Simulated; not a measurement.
# BN (P6_3mc): cell relaxations under several functionals in Python

Aim: cell relaxations under several functionals, for BN (P6_3mc), run from a script.

The COD entry's cell or inner coordinates are ideal or old and differ from later refinements, so a difference from it is no clean test against experiment.

All numbers are computed with an electronic-structure code through its Python package. The levels of theory stand in the script.

### Step 1. Starting point

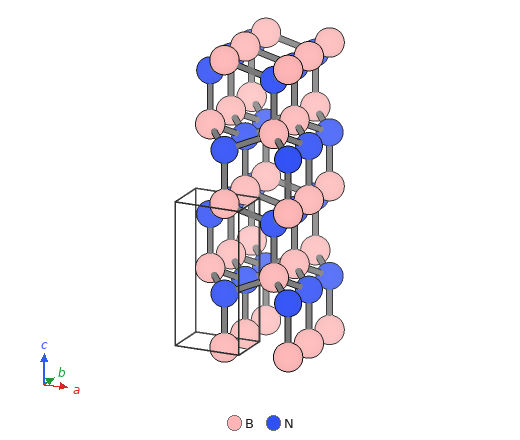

The starting structure, viewed slightly off an axis; boron pink, nitrogen blue. 2×3×2 cells are drawn. Atoms on cell faces are repeated.

No structure file is read: the coordinates are typed or built in the script.

### Step 2. The script

lattice_bn.py

```python
"""How the lattice of BN depends on the functional."""

import argparse

import dft as az
from ase import Atoms
import numpy as np

parser = argparse.ArgumentParser(description="How the lattice of BN depends on the functional.")
parser.add_argument("--kmesh", type=int, nargs=3, required=True, help="k-point sampling")
parser.add_argument("--occupations", required=True, help="how the bands are filled")
parser.add_argument("--force-tol", type=float, required=True, help="force threshold (eV/A)")
args = parser.parse_args()

def edges_and_angles(cell):
    cell = np.asarray(cell)
    a, b, c = np.linalg.norm(cell, axis=1)
    cosines = cell[1] @ cell[2] / (b * c), cell[0] @ cell[2] / (a * c), cell[0] @ cell[1] / (a * b)
    return (a, b, c, *np.degrees(np.arccos(cosines)))

atoms = Atoms(
    ["B", "B", "N", "N"],
    scaled_positions=[
        (2 / 3, 1 / 3, 0.0),
        (1 / 3, 2 / 3, 0.5),
        (2 / 3, 1 / 3, 0.375),
        (1 / 3, 2 / 3, 0.875),
    ],
    cell=[
        (2.536, 0.0, 0.0),
        (-1.268, 2.19624042, 0.0),
        (0.0, 0.0, 4.199),
    ],
    pbc=True,
)
bn = az.Crystal.from_ase(atoms)

calculation = (
    bn.calculation()
    .kpoints(*args.kmesh)
    .occupations(args.occupations)
    .relax(cell=True, force_tolerance=args.force_tol)
)

levels = [("r2scan", "none"), ("lda", "none"), ("pbesol", "none")]
print("level            a       b       c    alpha   beta  gamma  V/atom  steps")
for name, dispersion in levels:
    seen = []
    run = calculation.functional(name, dispersion=dispersion).session().plan()
    outcome = run.execute(on_event=lambda e: seen.append(e) if e["event"] == "relax_step" else None)
    cell = outcome.lattice.cell_ang
    label = name if dispersion == "none" else f"{name}+{dispersion}"
    print("{:13s} {:7.4f} {:7.4f} {:7.4f} {:6.2f} {:6.2f} {:6.2f}".format(label, *edges_and_angles(cell)), f"{abs(np.linalg.det(cell)) / len(outcome.lattice.sites):7.3f} {len(seen):5d}")
```

### Step 3. The calls as engine input

The engine receives this input (first run):

```yaml
crystal:
  lattice:
    - [2.536, 0.0, 0.0]
    - [-1.268, 2.19624042, 0.0]
    - [0.0, 0.0, 4.199]
  atoms:
    - { symbol: B, position: [0.6666666666666665, 0.3333333333333333, 0.0] }
    - { symbol: B, position: [0.3333333333333333, 0.6666666666666666, 0.5] }
    - { symbol: "N", position: [0.6666666666666665, 0.3333333333333333, 0.375] }
    - { symbol: "N", position: [0.3333333333333333, 0.6666666666666666, 0.875] }
kpoints:
  mp_grid:
    grid: [7, 7, 4]
hamiltonian:
  xc: r2scan
  dispersion: none
scf:
  occupations:
    method: fixed
relax:
  f_tol: 0.03
  cell: {}
```

### Step 4. The run

On the command line:

```console
> python lattice_bn.py --kmesh 7 7 4 --occupations fixed --force-tol 0.03
```

Standard output:

```text
level            a       b       c    alpha   beta  gamma  V/atom  steps
DeckWarning: basis.ecutwfc = 500 eV, auto-derived from the records' recommended cutoffs: set by B (their level for a meta-GGA)
r2scan         2.5441  2.5441  4.2077  90.00  90.00 120.00   5.896     5
DeckWarning: basis.ecutwfc = 420 eV, auto-derived from the records' recommended cutoffs: set by B (normal level)
lda            2.5233  2.5233  4.1751  90.00  90.00 120.00   5.755     8
pbesol         2.5411  2.5411  4.2032  90.00  90.00 120.00   5.876     8
```

(Warnings from the package without file and line.)

Wall time 15 s (1 thread of Arm Neoverse V2, shared host); peak memory 0.4 GiB.

### Step 5. What changed from run to run

The engine's inputs for the other runs:

Run 2, against run 1:

```diff
@@ -15 +15 @@
-  xc: r2scan
+  xc: lda
```

Run 3, against run 1:

```diff
@@ -15 +15 @@
-  xc: r2scan
+  xc: pbesol
```

### Step 6. What each run gave

One row for each of the 3 runs:

```csv
run,functional,energy (eV/atom),final volume (Å³/atom),pressure (GPa),gap on the mesh (eV),SCF cycles in all,CPU time (s)
1,r2scan,-271.9838,5.90,-0.03,6.16,21,6.4
2,lda,-263.2161,5.76,0.00,5.34,32,3.9
3,pbesol,-266.9011,5.88,0.00,5.36,30,3.9
```

Totals hang on method, basis and potentials, so only like runs compare.

### Step 7. Path of the relaxation of run 1

Step by step:

| step | E - E(step 1) (eV/cell) | largest force component (eV/Å) | pressure (GPa) | volume (Å³) |
| --- | --- | --- | --- | --- |
| 1 | 0.0000 | 0.0450 | 3.35 | 23.39 |
| 2 | -0.0017 | 0.0368 | 1.37 | 23.50 |
| 3 | -0.0021 | 0.0110 | -0.02 | 23.58 |
| 4 | -0.0021 | 0.0081 | -0.03 | 23.59 |
| 5 | -0.0022 | 0.0082 | -0.03 | 23.59 |

Step 1 is the start. Step 5 repeats the geometry before it on a plane-wave basis chosen anew for that cell, so its energy need not be comparable with the rows above.

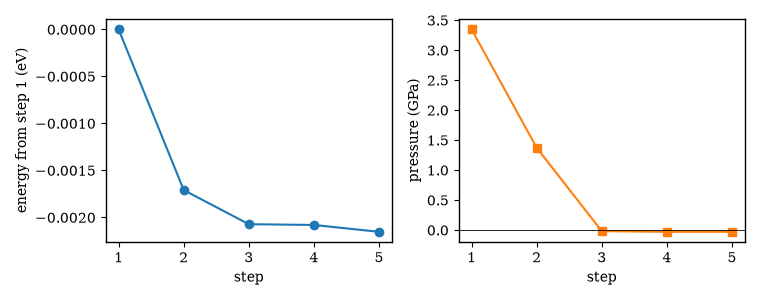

Energy and pressure along the relaxation.

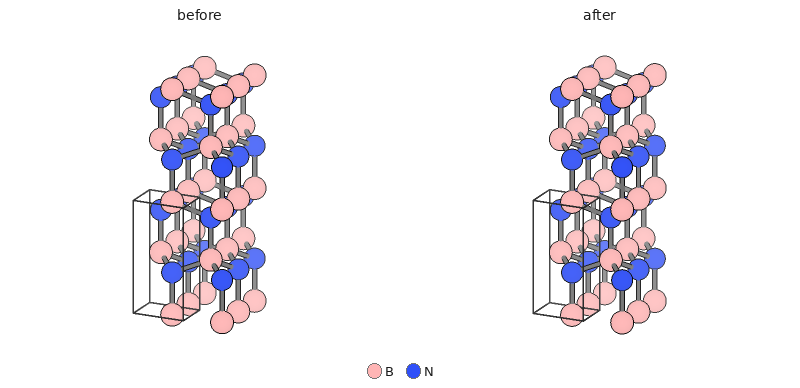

Before and after, at one scale. The change is too small to see at this scale.

|  | before | after | change |
| --- | --- | --- | --- |
| a (Å) | 2.536 | 2.544 | +0.3 % |
| b (Å) | 2.536 | 2.544 | +0.3 % |
| c (Å) | 4.199 | 4.208 | +0.2 % |
| volume (Å³/atom) | 5.85 | 5.90 | +0.8 % |
| shortest distance (Å) | 1.555 | 1.561 | +0.3 % |
| space group (0.01 Å) | P6_3mc | P6_3mc | same |

Forces and stress were held to the start's 12 operations: a distortion of lower symmetry was not tested.

### Step 8. The relaxation of run 3, step by step

Relaxation path:

| step | energy from step 1 (eV/cell) | largest force component (eV/Å) | pressure (GPa) | volume (Å³) |
| --- | --- | --- | --- | --- |
| 1 | 0.0000 | 0.0569 | 1.98 | 23.39 |
| 2 | -0.0002 | 0.0416 | 0.81 | 23.45 |
| 3 | -0.0001 | 0.0137 | -0.04 | 23.50 |
| 4 | -0.0001 | 0.0007 | 0.01 | 23.50 |
| 5 | -0.0001 | 0.0009 | 0.00 | 23.50 |
| 6 | -0.0007 | 0.0006 | 0.05 | 23.50 |
| 7 | -0.0007 | 0.0000 | 0.00 | 23.50 |
| 8 | -0.0007 | 0.0000 | 0.00 | 23.50 |

Step 1 is the start. Steps 6, 8 each repeat the geometry before them on a plane-wave basis chosen anew, so the energy can jump there without any move.

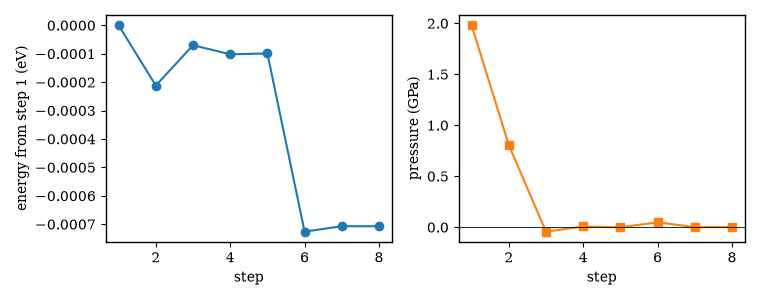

Energy and pressure along the relaxation.

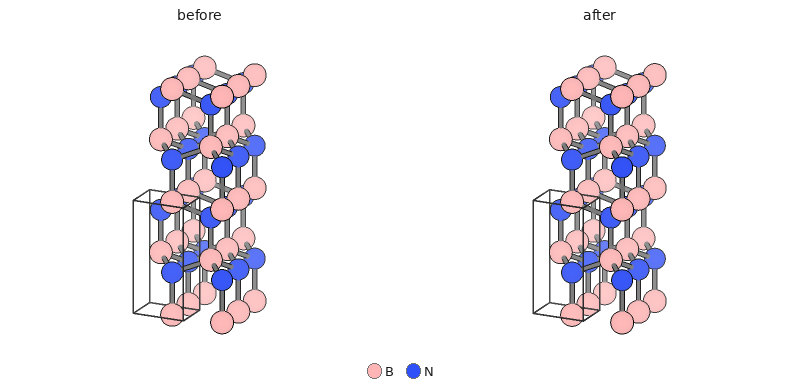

The structure before (left) and after (right) the relaxation, drawn at the same scale. The change is too small to see at this scale.

|  | before | after | change |
| --- | --- | --- | --- |
| a (Å) | 2.536 | 2.541 | +0.2 % |
| b (Å) | 2.536 | 2.541 | +0.2 % |
| c (Å) | 4.199 | 4.203 | +0.1 % |
| volume (Å³/atom) | 5.85 | 5.88 | +0.5 % |
| shortest distance (Å) | 1.555 | 1.559 | +0.2 % |
| space group (0.01 Å) | P6_3mc | P6_3mc | same |

The run keeps the 12 symmetry operations of the start, so it could not have lowered the symmetry.

### Step 9. Outcome

| quantity | value |
| --- | --- |
| runs compared | 3 |
| relaxed volume | 5.76 (lda) to 5.90 Å³/atom (r2scan) |
| gap on the mesh | 5.34 (lda) to 6.16 eV (r2scan) |

From smallest to largest: LDA (5.76 Å³ an atom, -1.6 % against the start), PBEsol (5.88 Å³ an atom, +0.5 % against the start) and r2SCAN (5.90 Å³ an atom, +0.8 % against the start). The spread is 2.5 % in volume. In run 1, the volume grew by 0.8 % over 3 moves, and the space group stayed P6_3mc. In run 3, the volume grew by 0.5 % over 5 moves, and the space group stayed P6_3mc. Of the deposited cell: the entry's cell lengths or inner coordinates differ somewhat from later room-temperature determinations.
